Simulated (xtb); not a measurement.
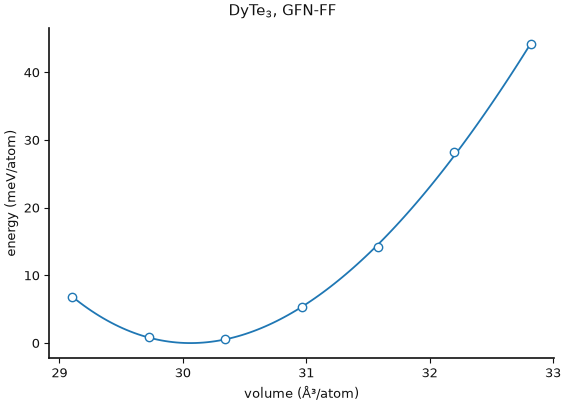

The picture above shows the energy against volume for DyTe₃, space group Cmcm (No. 63).

Cell as given: a = 13.361 Å, b = 13.361 Å, c = 4.336 Å, α = 90.00°, β = 90.00°, γ = 161.33°; 8 atoms.

Computed with xtb 6.7.1: interatomic potential or force field; energies at scaled volumes of the given cell, shape and fractions fixed, counted from the fit's minimum, third-order Birch-Murnaghan fit.

- method: GFN-FF
- potentials: GFN FF

**Give the fitted equation-of-state parameters.**

A third-order Birch–Murnaghan fit gives V0 = 30.06 Å³/atom, B0 = 67.3 GPa and B′ = 5.2.

Limits of the calculation: periodic GFN-FF energy per atom depends on the supercell; shape and atomic fractions are frozen while scaling, which makes layered, chain and framework solids too stiff.

Time and hardware: the xtb run behind this took 0.28 s of wall time on one thread of AMD EPYC 9R45 (Zen 5). Launch command: `xtb POSCAR --gfnff --grad`. The host was shared, so the time is rough.
